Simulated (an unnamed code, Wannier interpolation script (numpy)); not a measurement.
## Strain and the Hall conductivities of LaP

Aim: follow the Hall conductivities of LaP as the cell is strained.

Calculated with the unnamed code; PBE, plane waves, spinors with spin–orbit coupling; Wannier interpolation.

### 1. The structure

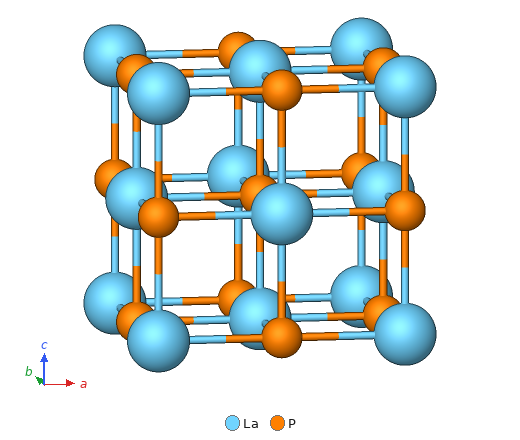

Start, viewed slightly off an axis; lanthanum blue, phosphorus orange. This picture shows the conventional cell, with its axes. Some periodic images of atoms are drawn too.

The cell is taken from the Crystallography Open Database. 

### 2. Self-consistent run, the unnamed code

Without spin–orbit coupling the spin Hall conductivity of a non-magnetic crystal vanishes, so the run uses two-component states. It also sets the energy scale for the windows of the Wannier step. A path through the zone is solved too, as a test for the model.

The input, input.yaml:

```yaml
crystal:
  lattice:
    - [0.0, 3.0125, 3.0125]
    - [3.0125, 0.0, 3.0125]
    - [3.0125, 3.0125, 0.0]
  atoms:
    - { symbol: La, position: [0.0, 0.0, 0.0] }
    - { symbol: P, position: [0.5, 0.5, 0.5] }
kpoints:
  mp_grid: { grid: [6, 6, 6] }
  band_path:
    path:
      - [0.0, 0.0, 0.0]
      - [0.5, 0.0, 0.5]
      - [0.625, 0.25, 0.625]
      - [0.375, 0.375, 0.75]
      - [0.0, 0.0, 0.0]
      - [0.5, 0.5, 0.5]
    npoints: 15
scf:
  occupations: { method: fermi_dirac, width: 0.05 }
  n_extra_bands: 34
  max_iter: 120
hamiltonian:
  xc: pbe
magnetization:
  noncollinear: true
  spin_orbit: true
output:
  write_bands: true
  eigenvalues: true
checkpoint:
  write: ck
```

Launch:

```console
dft run input.yaml --threads 4 --pin off --max-ram 9216MiB --backend cpu --events-out ev --progress --plain --runs-dir out
```

Numbers of over 12 decimals in the logs are rounded to 6 here.

What it wrote:

```text
scf.n_extra_bands = 34 over 16 filled bands (N_el = 16.0): the run solves 50 bands
Engine: dft, x86_64-unknown-linux-gnu
Pseudopotentials: kind: paw_fr
Pseudopotential: La, paw_fr, valence charge 11, recommended cutoff 420 eV (normal), La.paw#standard-fr
Pseudopotential: P, paw_fr, valence charge 5, recommended cutoff 420 eV (normal), P.paw#standard-fr
Functional definition: PBE
[...]
k-point 0: bands = [... 12 lower, 9.0997, 9.0997, 9.0997, 9.0997, 10.7421, 10.7421, 10.7421, 10.7421, ... 30 higher]
  k-point 1: bands = [... 12 lower, 8.3960, 8.3960, 8.4252, 8.4252, 10.7876, 10.7876, 11.0910, 11.0910, ... 30 higher]
  k-point 2: bands = [... 12 lower, 7.6033, 7.6033, 7.6107, 7.6107, 11.1211, 11.1211, 11.5859, 11.5859, ... 30 higher]
  k-point 15: bands = [... 12 lower, 7.9525, 7.9525, 8.1748, 8.1748, 10.4100, 10.4100, 11.6512, 11.6512, ... 30 higher]
[key lines of the parts left out:]
SCF converged after 7 iterations
Magnetization: |M| = 0.0000 μB,  M = (+0.0000, +0.0000, +0.0000) μB
Free energy (F): -7014.270462 eV
Fermi energy:    9.024859 eV
```

Run time: 6.9 s. Hardware: 4 threads of Intel Xeon Platinum 8488C (Sapphire Rapids), shared host; peak memory 0.62 GiB; 22 s of CPU time.

This step gave:

| Quantity | Value |
| --- | --- |
| Fermi energy | 9.025 eV |

The run, held to time reversal, converged; its Fermi energy lies at 9.02 eV on this program's zero.

### 3. Overlaps and projections

Hall sums need up to millions of k-points, far too many to solve directly. Wannier functions carry the Hamiltonian from a coarse mesh to any point. States in the frozen window are kept exactly on the mesh, and the wide outer window gives the s and p orbitals states to project on.

Trial orbitals: La 6s, La 6p, La 5d, La 4f, P 3s and P 3p (40 spinor functions). The windows are counted from the Fermi energy of the run before: outer to 27.4 eV above it, frozen to 3.0 eV.

input.yaml, the sections that differ from step 2:

```yaml
kpoints:
  mp_grid: { grid: [6, 6, 6] }
checkpoint:
  read: ck
output:
  wannier:
    kmesh: [4, 4, 4]
    projections:
      - { species: La, l: s, shell: 6 }
      - { species: La, l: p, shell: 6 }
      - { species: La, l: d, shell: 5 }
      - { species: La, l: f, shell: 4 }
      - { species: P, l: s, shell: 3 }
      - { species: P, l: p, shell: 3 }
    seedname: w
    disentanglement: { window: [-0.34, 36.44], frozen_window: [-0.34, 12.02] }
# crystal, scf, hamiltonian, magnetization: as in step 2
```

What it wrote:

```text
La: projections on atomic orbitals take those of the free atom [Kr 4d10] 4f0 5s2 5p6 5d1 6s2, of charge +0.00 (hamiltonian.pseudopotentials.projection_atoms); the dataset's partial waves leave at most 8.5e-6 of an orbital's norm unspanned inside its sphere
[...]
k-point 0: bands = [... 12 lower, 9.0997, 9.0997, 9.0997, 9.0997, 10.7421, 10.7421, 10.7421, 10.7421, ... 30 higher]
  k-point 1: bands = [... 12 lower, 8.3960, 8.3960, 8.4252, 8.4252, 10.7876, 10.7876, 11.0909, 11.0909, ... 30 higher]
  k-point 2: bands = [... 12 lower, 7.6033, 7.6033, 7.6107, 7.6107, 11.1211, 11.1211, 11.5859, 11.5859, ... 30 higher]
  k-point 15: bands = [... 12 lower, 7.9525, 7.9525, 8.1748, 8.1748, 10.4100, 10.4100, 11.6512, 11.6512, ... 30 higher]
[key lines of the parts left out:]
SCF converged after 2 iterations
Magnetization: |M| = 0.0000 μB,  M = (+0.0000, +0.0000, +0.0000) μB
Free energy (F): -7014.270462 eV
Fermi energy:    9.024860 eV
```

Run time: 7.1 s. Hardware: 4 threads; peak memory 0.68 GiB.

The run warns that some states missed the solver's threshold; the test on the path below shows whether that reached the model.

The run wrote the overlaps, projections and energies for the next step.

### 4. Interpolation on dense meshes

The spin Berry curvature peaks sharply where spin–orbit coupling splits states near the Fermi energy, so the sum is repeated on finer meshes, and a temperature smooths the occupation step.

A script picks the subspace from the projections, lowers the spread by a short descent, and takes spin and orbital operators from the orthonormalised projections. Pairs of states closer than 0.02 eV are damped in the spin and orbital sums (the key broadening serves the optics alone). Meshes are rounded to multiples of the Wannier mesh, and the results are averaged over the point group, which imposes its zeros and equalities. The tops of the windows are set anew from the energies on the Wannier mesh. 

The input, berry.in:

```
seed = w
model = projections
fermi_energy = 9.02486
temperature = 300
threads = 4
electrons = 8
meshes = 24 24 24  48 48 48  72 72 72
reduce_mesh = true
outer_window = -0.34 35.49
frozen_window = -0.34 12.02
subspace_iterations = 15
spread_steps = 150
start = atomic
broadening = 0.1
bands_file = bands.tsv
path = 0 0 0  0.5 0 0.5  0.625 0.25 0.625  0.375 0.375 0.75  0 0 0  0.5 0.5 0.5
check_window = 1.5
```

Launch:

```console
python berry.py berry.in
```

What it wrote:

```text
Wannier interpolation of Berry-phase quantities

 bands 84, functions 40, k-points 64 (4 4 4), neighbours 8
 states in the outer window: 66 to 74; frozen: 14 to 20
 subspace: Omega_I = 40.9926 A^2 after 15 iterations; least singular value of the projections 6.70e-02; spread descent 23 steps; share on the trial orbitals 0.9870
 total spread 69.4383 A^2
   n      centre (A)                     spread (A^2)
   1    0.0000    0.0000    0.0000     3.2826
   2    0.0000    0.0000    0.0000     3.2826
   3    0.0000    0.0000    0.0000     3.6954
   4    0.0000    0.0000    0.0000     3.6954
   5    0.0000    0.0000    0.0000     3.6954
   6    0.0000    0.0000    0.0000     3.6954
[...]
sums are averaged over 96 operations of the point group (48 with time reversal)
 Fermi level of the model for 8 electrons at 300 K: 9.0456 eV (+21 meV from the typed one)

 bands on the path within 1.5 eV of the Fermi level: miss against the run's own, r.m.s. 20.3 meV, largest 98 meV (824 levels)
 model ready after 13 s

 anomalous Hall conductivity at the Fermi level (S/cm)
   mesh            T = 0: yz          zx          xy    |  T: yz          zx          xy       seconds   points summed
   24   24   24          0.0         0.0         0.0  |         0.0         0.0         0.0      17.2     13824
   48   48   48          0.0         0.0         0.0  |         0.0         0.0         0.0       6.7      4608
   72   72   72          0.0         0.0         0.0  |         0.0         0.0         0.0      16.5     12480
 mesh 24 24 24: spin Hall z:xy x:yz y:zx     -50.5     -50.5     -50.5; orbital    -453.6    -453.6    -453.6; Nernst   0.000   0.000   0.000
 mesh 48 48 48: spin Hall z:xy x:yz y:zx     -46.0     -46.0     -46.0; orbital    -458.1    -458.1    -458.1; Nernst   0.000   0.000   0.000
 mesh 72 72 72: spin Hall z:xy x:yz y:zx     -47.9     -47.9     -47.9; orbital    -458.2    -458.2    -458.2; Nernst   0.000   0.000   0.000
 largest part removed by the averaging on the shifted mesh 24 24 24 (noise of model and mesh): ahc 0, shc 1, ohc 17

 at the Fermi level, T = 300 K: states below 8.000, density of states 0.131 /eV a cell
[...]
plasma energies xx yy zz (eV):    0.847    0.847    0.847
[...]
spin Hall conductivity ((hbar/e) S/cm); rows current, columns field
   x         0.0        0.0        0.0
             0.0        0.0      -47.9
             0.0       47.9        0.0
   y         0.0        0.0       47.9
             0.0        0.0        0.0
           -47.9        0.0        0.0
   z         0.0      -47.9        0.0
            47.9        0.0        0.0
             0.0        0.0        0.0
 orbital (atom-centred) Hall conductivity ((hbar/e) S/cm); rows current, columns field
   x         0.0        0.0        0.0
             0.0        0.0     -458.2
             0.0      458.2        0.0
   y         0.0        0.0      458.2
             0.0        0.0        0.0
          -458.2        0.0        0.0
   z         0.0     -458.2        0.0
           458.2        0.0        0.0
             0.0        0.0        0.0
[...]
done after 54 s
```

It took 54 s on 4 threads; peak memory 0.43 GiB; 3.1 min of CPU time.

Counting electrons on the dense mesh moves the Fermi energy by +21 meV from the typed one; the mesh and smearing of the self-consistent run and the miss of the model all enter. All sums of the script use the moved value.

The model follows the run's bands within 1.5 eV of the Fermi energy to 20 meV r.m.s. and 98 meV at worst, inside the 50 and 400 meV that were set as limits.

On the meshes from coarse to fine the spin Hall component z:xy at 300 K reads -50, -46 and -48 (hbar/e) S/cm. The last step changes it by about 4 %.

T = 300 K, mesh [72, 72, 72]. Spin Hall conductivity, z:xy = x:yz = y:zx against shift of the Fermi energy, zero at the neutral filling:

| shift of the Fermi energy (eV) | spin Hall conductivity, z:xy = x:yz = y:zx ((hbar/e) S/cm) |
| --- | --- |
| -1.4 | 310 |
| -1.2 | 667 |
| -1.0 | 608 |
| -0.8 | 317 |
| -0.6 | 314 |
| -0.4 | 113 |
| -0.2 | -45.3 |
| 0.0 | -47.9 |
| 0.2 | -35.2 |
| 0.4 | -25.5 |
| 0.6 | -21.2 |
| 0.8 | -19.9 |
| 1.0 | -20.9 |
| 1.2 | -24.4 |
| 1.4 | -31.8 |

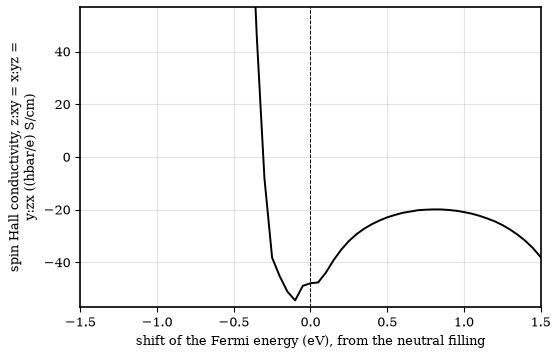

Spin Hall conductivity, z:xy = x:yz = y:zx, plotted against shift of the Fermi energy.

### 5. Self-consistent run, the unnamed code

The cell is changed (axial strain +0.080, counted from the unstrained cell), and the chain is run anew.

The cell differs from the one that the last finished run ended in (a 4.260 → 4.358 Å, b 4.260 → 4.358 Å, c 4.260 → 4.099 Å, α 60.0 → 61.9°, β 60.0 → 61.9°, γ 60.0 → 56.1°).

input.yaml, the sections that differ from step 3:

```yaml
crystal:
  lattice:
    - [0.0, 2.89877948, 3.2535]
    - [2.89877948, 0.0, 3.2535]
    - [2.89877948, 2.89877948, 0.0]
  atoms:
    - { symbol: La, position: [0.0, 0.0, 0.0] }
    - { symbol: P, position: [0.5, 0.5, 0.5] }
kpoints:
  mp_grid: { grid: [6, 6, 6] }
  band_path:
    path:
      - [0.0, 0.0, 0.0]
      - [0.0, 0.5, 0.5]
      - [0.25, 0.75, 0.5]
      - [0.0, 0.5, 0.0]
      - [0.0, 0.0, 0.0]
      - [0.5, 0.5, 0.0]
    npoints: 15
output:
  write_bands: true
  eigenvalues: true
checkpoint:
  write: ck
# scf, hamiltonian, magnetization: as in step 3
```

Launch:

```console
dft run input.yaml --threads 4 --pin off --max-ram 9216MiB --backend cpu --events-out ev --progress --plain --runs-dir out
```

What it wrote:

```text
[...]
Crystal: 2 atoms, lattice volume = 54.678 Å³
Basis set: ecut = 420 eV, 1079 PW (Γ)
Bands: 50, of which v1, the nominal top of the filled ones, is band 16 counted from 1 (15 counted from 0)
Symmetry: 16 space group operations + 16 with time reversal
[...]
k-points: 30 of 216
Projection manifold: j_resolved (fully-relativistic pseudo-atomic orbitals)
[...]
k-point 0: bands = [... 12 lower, 9.1453, 9.1453, 9.2295, 9.2295, 10.1608, 10.1608, 10.8304, 10.8304, ... 30 higher]
  k-point 1: bands = [... 12 lower, 8.3376, 8.3376, 8.4790, 8.4790, 10.6170, 10.6170, 11.0713, 11.0713, ... 30 higher]
  k-point 2: bands = [... 12 lower, 7.5179, 7.5179, 7.5867, 7.5867, 11.1562, 11.1562, 11.5734, 11.5734, ... 30 higher]
  k-point 29: bands = [... 12 lower, 8.8749, 8.8749, 8.9772, 8.9772, 9.1302, 9.1302, 11.9193, 11.9193, ... 30 higher]
[key lines of the parts left out:]
SCF converged after 7 iterations
Magnetization: |M| = 0.0000 μB,  M = (+0.0000, +0.0000, +0.0000) μB
Free energy (F): -7014.076220 eV
Fermi energy:    9.130161 eV
```

It took 6.9 s on 4 threads; peak memory 0.63 GiB.

This step gave:

```yaml
fermi_energy: 9.130 eV
```

The run, held to time reversal, converged; its Fermi energy lies at 9.13 eV on this program's zero.

### 6. Overlaps and projections

The Wannier step is made anew for this run.

Trial orbitals: La 6s, La 6p, La 5d, La 4f, P 3s and P 3p (40 spinor functions). The windows are counted from the Fermi energy of the run before: outer to 27.4 eV above it, frozen to 3.0 eV.

input.yaml, the sections that differ from step 5:

```yaml
kpoints:
  mp_grid: { grid: [6, 6, 6] }
checkpoint:
  read: ck
output:
  wannier:
    kmesh: [4, 4, 4]
    projections:
      - { species: La, l: s, shell: 6 }
      - { species: La, l: p, shell: 6 }
      - { species: La, l: d, shell: 5 }
      - { species: La, l: f, shell: 4 }
      - { species: P, l: s, shell: 3 }
      - { species: P, l: p, shell: 3 }
    seedname: w
    disentanglement: { window: [-0.37, 36.54], frozen_window: [-0.37, 12.13] }
# crystal, scf, hamiltonian, magnetization: as in step 5
```

What it wrote:

```text
[...]
Crystal: 2 atoms, lattice volume = 54.678 Å³
Basis set: ecut = 420 eV, 1079 PW (Γ)
Bands: 50, of which v1, the nominal top of the filled ones, is band 16 counted from 1 (15 counted from 0)
Symmetry: 16 space group operations + 16 with time reversal
[...]
k-points: 30 of 216
Projection manifold: j_resolved (fully-relativistic pseudo-atomic orbitals)
[...]
k-point 0: bands = [... 12 lower, 9.1453, 9.1453, 9.2295, 9.2295, 10.1608, 10.1608, 10.8303, 10.8303, ... 30 higher]
  k-point 1: bands = [... 12 lower, 8.3376, 8.3376, 8.4790, 8.4790, 10.6170, 10.6170, 11.0713, 11.0713, ... 30 higher]
  k-point 2: bands = [... 12 lower, 7.5179, 7.5179, 7.5867, 7.5867, 11.1563, 11.1563, 11.5734, 11.5734, ... 30 higher]
  k-point 29: bands = [... 12 lower, 8.8749, 8.8749, 8.9772, 8.9772, 9.1302, 9.1302, 11.9193, 11.9193, ... 30 higher]
[key lines of the parts left out:]
SCF converged after 2 iterations
Magnetization: |M| = 0.0000 μB,  M = (+0.0000, +0.0000, +0.0000) μB
Free energy (F): -7014.076220 eV
Fermi energy:    9.130164 eV
```

Wall time 9.8 s (4 threads); peak memory 0.7 GiB.

The run warns that some states missed the solver's threshold; the test on the path below shows whether that reached the model.

The run wrote the overlaps, projections and energies for the next step.

### 7. Berry-phase sums

The script again builds its own model from the overlaps and sums it.

The input, berry.in:

```
seed = w
model = projections
fermi_energy = 9.13016
temperature = 300
threads = 4
electrons = 8
meshes = 20 20 20  40 40 40  60 60 60
reduce_mesh = true
outer_window = -0.37 34.84
frozen_window = -0.37 12.13
subspace_iterations = 15
spread_steps = 150
start = atomic
broadening = 0.1
bands_file = bands.tsv
path = 0 0 0  0 0.5 0.5  0.25 0.75 0.5  -0 0.5 -0  0 0 0  0.5 0.5 0
check_window = 1.5
```

Launch:

```console
python berry.py berry.in
```

What it wrote:

```text
Wannier interpolation of Berry-phase quantities

 bands 82, functions 40, k-points 64 (4 4 4), neighbours 10
 states in the outer window: 64 to 72; frozen: 14 to 20
 subspace: Omega_I = 41.2080 A^2 after 15 iterations; least singular value of the projections 6.00e-02; spread descent 150 steps; share on the trial orbitals 0.9871
 total spread 50.8427 A^2
   n      centre (A)                     spread (A^2)
   1   -0.6256    0.6228    0.6773     1.7697
   2    0.6255   -0.6230   -0.6783     1.7708
   3   -0.6166    0.6148   -0.6882     1.7622
   4    0.6160   -0.6144    0.6893     1.7619
   5    0.6164    0.6201    0.6899     1.7669
   6   -0.6164   -0.6197   -0.6903     1.7672
[...]
sums are averaged over 32 operations of the point group (16 with time reversal)
 Fermi level of the model for 8 electrons at 300 K: 9.1269 eV (-3 meV from the typed one)

 bands on the path within 1.5 eV of the Fermi level: miss against the run's own, r.m.s. 16.4 meV, largest 66 meV (842 levels)
 model ready after 31 s

 anomalous Hall conductivity at the Fermi level (S/cm)
   mesh            T = 0: yz          zx          xy    |  T: yz          zx          xy       seconds   points summed
   20   20   20          0.0         0.0         0.0  |         0.0         0.0         0.0       8.2      8000
   40   40   40          0.0         0.0         0.0  |         0.0         0.0         0.0       6.8      6528
   60   60   60          0.0         0.0         0.0  |         0.0         0.0         0.0      18.4     18432
 mesh 20 20 20: spin Hall z:xy x:yz y:zx    -320.8     -66.4     -68.9; orbital    -142.9    -687.5      69.9; Nernst   0.000   0.000   0.000
 mesh 40 40 40: spin Hall z:xy x:yz y:zx    -284.0     -76.9     -79.6; orbital    -201.0    -683.8      66.1; Nernst   0.000   0.000   0.000
 mesh 60 60 60: spin Hall z:xy x:yz y:zx    -295.3     -72.9     -75.4; orbital    -160.2    -682.2      71.6; Nernst   0.000   0.000   0.000
 largest part removed by the averaging on the shifted mesh 20 20 20 (noise of model and mesh): ahc 1, shc 4, ohc 233

 at the Fermi level, T = 300 K: states below 8.000, density of states 0.164 /eV a cell
[...]
plasma energies xx yy zz (eV):    0.947    0.947    0.882
[...]
spin Hall conductivity ((hbar/e) S/cm); rows current, columns field
   x         0.0        0.0        0.0
             0.0        0.0      -72.9
             0.0       75.4        0.0
   y         0.0        0.0       72.9
             0.0        0.0        0.0
           -75.4        0.0        0.0
   z         0.0     -295.3        0.0
           295.3        0.0        0.0
             0.0        0.0        0.0
 orbital (atom-centred) Hall conductivity ((hbar/e) S/cm); rows current, columns field
   x         0.0        0.0        0.0
             0.0        0.0     -682.2
             0.0      -71.6        0.0
   y         0.0        0.0      682.2
             0.0        0.0        0.0
            71.6        0.0        0.0
   z         0.0     -160.2        0.0
           160.2        0.0        0.0
             0.0        0.0        0.0
[...]
done after 64 s
```

Elapsed: 65 s, on 4 threads; peak memory 0.44 GiB.

The model follows the run's bands within 1.5 eV of the Fermi energy to 16 meV r.m.s. and 66 meV at worst, inside the 50 and 400 meV that were set as limits.

On the meshes from coarse to fine the spin Hall component z:xy at 300 K reads -321, -284 and -295 (hbar/e) S/cm. The last step changes it by about 4 %.

(Continued in part 2 of 2.)

[Logs and program files are shortened in this print: banners, set-up blocks, solver, clock and traceback lines can be left out without a mark of their own.]

[Logs are printed without paths, hosts, clocks, repeated set-up lines and the standing remarks that a program may print on its own settings, such as how far it seeks lower states.]

[Hosts, paths, dates, database ids (printed as entryN), source tags and the programs' standing remarks are cut or masked in the printed files.]

[Where a cell is said to come from a database of computed structures, the database is the Materials Project.]

[Lattice constants of own cells that a recipe calls measured were typed without a cited source.]
